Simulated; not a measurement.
**GaN (F-43m): how ε∞ follows the gap**

The empty bands of GaN (F-43m) are shifted up rigidly by Δ, and ε∞ is computed for each shift.

Cell: a, b, c = 3.187, 3.187, 3.187 Å (primitive vectors), 2 atoms.

Method: PBE, independent particles, k-mesh 10×10×10 with interpolation inside its cells, Gaussian parameter 0.1 eV.

Launch of the response step: `dft run input.yaml --threads 4 --pin off --max-ram 8192MiB --backend cpu --events-out ev --progress --plain --runs-dir out`. The series took 60 s in all, on 4 threads of Intel(R) Xeon(R) Processor @ 2.50GHz (Skylake/Cascade Lake), on a shared host.

| Δ (eV) | ε∞ |
| --- | --- |
| 0.00 | 6.093 |
| 0.40 | 5.796 |
| 0.80 | ? |
| 1.20 | 5.317 |
| 1.60 | 5.120 |
| 2.00 | 4.942 |

With one effective transition at E₀ and fixed dipole strength, ε∞ − 1 = A/(E₀ + Δ), so 1/(ε∞ − 1) is linear in Δ.

Working, on the rows shown:

| x = Δ (eV) | y = 1/(ε∞ − 1) |
| --- | --- |
| 0 | 0.196348 |
| 0.4 | 0.208507 |
| 1.2 | 0.231642 |
| 1.6 | 0.242718 |
| 2 | 0.253678 |

Means: x̄ = 1.04, ȳ = 0.22658. Σ(x − x̄)(y − ȳ) = 0.07887, Σ(x − x̄)² = 2.752. Slope = 0.07887 / 2.752 = 0.02866; intercept = ȳ − slope · x̄ = 0.19677. Turned back into ε∞, the line misses the rows shown by at most 0.011.

Q: Predict the last column of the withheld row from the fit.

A: At x = 0.8 the line gives y = 0.2197, that is 5.552. The run gave 5.540, so the interpolation is off by 0.012, 1.0 % of the range in the table.

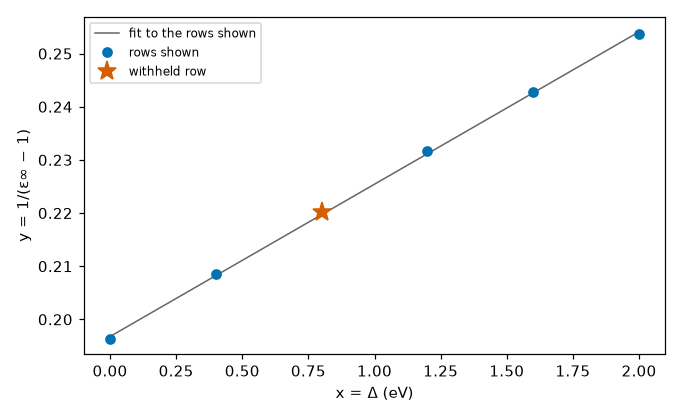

Refitted with all rows, the slope is 0.02862 and the intercept 0.19691. These give E₀ = intercept/slope = 6.9 eV, far above the least direct gap of 1.72 eV: most of the screening comes from transitions well over the edge. Over the first step ε∞ falls by 12 % per eV. Excitons are left out and so are local fields; PBE gaps are as a rule too small. Spin-orbit coupling is left out.
